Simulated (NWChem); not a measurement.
# H2Se (hydrogen selenide): PBE/def2-TZVPPD

What is the vertical ionisation energy of H2Se (hydrogen selenide) at PBE/def2-TZVPPD? 

The calculation is run with NWChem 7.3.0.

4 further runs of the same task are left out: 4 set aside as unsound or not needed. Runs told in other sessions of the task aren't counted.

**Experimental background.**

NIST CCCBDB quotes, for the gas: dipole moment 0.63 D.

How close the calculation comes is told below.

**1. The molecule**

The species is H2Se (3 atoms), meant as a singlet with charge 0. SMILES: `[SeH2]`. The shape is that of a PBE0-D4/def2-TZVP optimisation.

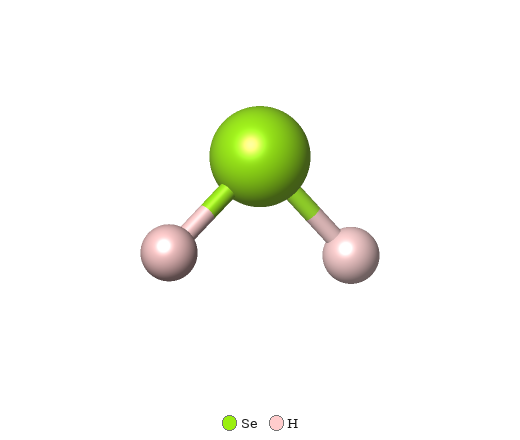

Viewed from a chosen angle; selenium green, hydrogen pink.

**2. Energy and gradient at PBE/def2-TZVPPD**

The input, geom.nw:

```
start geom
title "H2Se gradient"
memory total 2200 mb
charge 0
geometry noautosym nocenter noautoz
Se       0.560660      -0.274700       0.280190
H        0.045430       1.091880       0.143880
H       -0.606090      -0.817190      -0.424060
end
basis "ao basis" spherical bse
Se library def2-TZVPPD
H library def2-TZVPPD
end
dft
xc xpbe96 cpbe96
grid fine
convergence energy 1e-08
iterations 100
mulliken
end
task dft gradient
```

Command:

```sh
$ nwchem geom.nw > geom.out
```

Log:

```text
[...]
          Wavefunction type:  closed shell.
          No. of atoms     :     3
          No. of electrons :    36
[...]
          Charge           :     0
          Spin multiplicity:     1
[...]
          AO basis - number of functions:    91
[...]
              XC Information
              --------------
          PerdewBurkeErnzerhof Exchange Functional  1.000
            Perdew 1991 LDA Correlation Functional  1.000 local
           PerdewBurkeErnz. Correlation Functional  1.000 non-local
[...]
 d= 0,ls=0.0,diis     1  -2402.3597052525 -2.43D+03  4.82D-03  6.20D-01     1.9
[...]
 d= 0,ls=0.0,diis     8  -2402.3847531441  2.12D-10  1.27D-06  2.20D-08    10.2
         Total DFT energy =    -2402.384753144144
      One electron energy =    -3393.509254332649
           Coulomb energy =     1053.809865129275
    Exchange-Corr. energy =      -87.469810946914
 Nuclear repulsion energy =       24.784447006145
[...]
      Total Density - Mulliken Population Analysis
     ---------------------------------------------
    Atom       Charge   Shell Charges
 -----------   ------   -------------------------------------------------------
    1 Se  34    34.17   2.00  2.00  1.17  0.77  1.06  0.89  0.03  6.00  5.92  1.09  2.16  0.99  0.03  8.91  1.04  0.07  0.04  0.00  0.01
    2 H    1     0.92   0.23  0.50  0.12  0.01  0.04  0.02  0.00
    3 H    1     0.92   0.23  0.50  0.12  0.01  0.04  0.02  0.00
[...]
  wavefunction    = closed shell
                         DFT ENERGY GRADIENTS
    atom               coordinates                        gradient
                 x          y          z           x          y          z
   1 Se      1.059494  -0.519108   0.529482   -0.006467   0.003167  -0.003232
   2 H       0.085850   2.063354   0.271894    0.002212  -0.004576   0.000725
   3 H      -1.145344  -1.544265  -0.801357    0.004255   0.001409   0.002506
[...]
```

Wall time 14 s (1 thread of Intel Xeon 6975P-C (Granite Rapids), shared host); peak memory 0.13 GiB.

**3. The doublet cation: a single-point energy at UPBE/def2-TZVPPD**

The input, run.py:

```python
from ase import Atoms
from ase.calculators.nwchem import NWChem

atoms = Atoms('SeHH', positions=[
    [0.560660, -0.274700, 0.280190],
    [0.045430, 1.091880, 0.143880],
    [-0.606090, -0.817190, -0.424060],
])

calc = NWChem(
    label='struct',
    theory='dft',
    memory='2200 mb',
    basis='def2-TZVPPD',
    basispar='spherical bse',
    charge=1,
    dft={'xc': 'xpbe96 cpbe96', 'mult': '2', 'grid': 'fine', 'convergence': 'energy 1e-08', 'iterations': '100', 'mulliken': None},
    task='energy',
)
atoms.calc = calc

print(f"energy = {atoms.get_potential_energy():.6f} eV")
```

Command:

```sh
$ export ASE_NWCHEM_COMMAND="nwchem PREFIX.nwi > PREFIX.nwo"
$ python run.py
```

Log:

```text
energy = -65362.426777 eV
```

The calculator wrote struct.nwi:

```
title "struct"

permanent_dir struct

scratch_dir struct

start struct

geometry units angstrom nocenter noautosym noautoz
  Se 5.6066000000000005e-01 -2.7470000000000000e-01 2.8018999999999999e-01
  H  4.5429999999999998e-02 1.0918800000000000e+00 1.4388000000000001e-01
  H  -6.0609000000000002e-01 -8.1718999999999997e-01 -4.2405999999999999e-01
end

charge 1

memory 2200 mb

basis spherical bse noprint
   * library def2-TZVPPD
end

dft
  xc xpbe96 cpbe96
  mult 2
  grid fine
  convergence energy 1e-08
  iterations 100
  mulliken
end

task dft energy
```

struct.nwo:

```text
Northwest Computational Chemistry Package (NWChem) 7.3.0
             --------------------------------------------------------

           Job information
           ---------------

    nwchem branch   = 7.3.0
    use scalapack   = T
    input           = struct.nwi
    prefix          = struct.
    data base       = struct/struct.db
    status          = startup
    nproc           =        1

           Memory information
           ------------------

    heap     =     72089600 doubles =      550.0 Mbytes
    stack    =     72089597 doubles =      550.0 Mbytes
    global   =    144179200 doubles =     1100.0 Mbytes (distinct from heap & stack)
    total    =    288358397 doubles =     2200.0 Mbytes
    verify   = yes
    hardfail = no

           Directory information
           ---------------------

  0 permanent = struct
  0 scratch   = struct

[... 81 lines left out ...]
  convergence criterion.
[... 17 lines left out ...]
          Convergence on gradient requested:  5.00D-04
[... 22 lines left out ...]
          Convergence aids based upon iterative change in
[... 30 lines left out ...]
 1-e energy   =   -3299.034468
[... 49 lines left out ...]
         Total DFT energy =    -2402.024899385388
[... 2 lines left out ...]
    Exchange-Corr. energy =      -87.199909410331
[... 667 lines left out ...]
                     DFT Final Beta Molecular Orbital Analysis
[... 733 lines left out ...]
   alpha     91
    beta     91
 overlap   1.000

     --------------------------
     Expectation value of S2:
     --------------------------
      <S2> =      0.7533 (Exact =     0.7500)

 center of mass
 --------------
 x =   1.01991393 y =  -0.49971549 z =   0.50970252

 moments of inertia (a.u.)
 ------------------
           9.570229354300           0.193959336228          -3.146646314740
           0.193959336228           7.548160310132          -0.735622206030
          -3.146646314740          -0.735622206030          13.477990886363

     Multipole analysis of the density
     ---------------------------------

     L   x y z        total         alpha         beta         nuclear
     -   - - -        -----         -----         ----         -------
     0   0 0 0      1.000000    -18.000000    -17.000000     36.000000

     1   1 0 0      0.545298    -17.712514    -16.705482     34.963295
[... 8 lines of this table left out ...]
     2   0 0 2    -11.445588    -12.352312     -9.341328     10.248052

 Task  times  cpu:       13.4s     wall:       13.4s
 Total times  cpu:       13.4s     wall:       13.4s
```

Wall time 15 s (1 thread of Intel Xeon 6975P-C (Granite Rapids), shared host); peak memory 0.11 GiB.

**4. Results**

At PBE/def2-TZVPPD:

| quantity | value |
| --- | --- |
| singlet H2Se: total energy | -2402.38475 Eh |
| singlet H2Se: dipole moment | 0.67 D |
| singlet H2Se: HOMO energy | -5.97 eV |
| singlet H2Se: LUMO energy | -0.92 eV |
| singlet H2Se: HOMO–LUMO gap | 5.05 eV |
| singlet H2Se: largest force on an atom | 0.406 eV/Å |
| doublet cation: total energy | -2402.02490 Eh |
| doublet cation: HOMO energy (highest over α and β) | -15.52 eV |
| doublet cation: LUMO energy (lowest over α and β) | -13.63 eV |
| doublet cation: ⟨S²⟩ | 0.753 |
| vertical ionisation energy (to the doublet cation) | 9.792 eV |

In words: Removing an electron at fixed nuclei costs 9.79 eV (226 kcal/mol). The largest force (singlet H2Se) is 0.41 eV/Å: the shape isn't a stationary point for this species at this level. The negative HOMO energy of the first species, 5.97 eV, lies 3.82 eV below that difference. Mulliken charges (singlet H2Se) run from -0.17 on Se1 to +0.08 on H2; in a basis this large or diffuse they mean little. At PBE/def2-TZVPPD: The measured dipole moment is 0.63 D (NIST CCCBDB); the computed value is 0.04 D (6 %) too high.
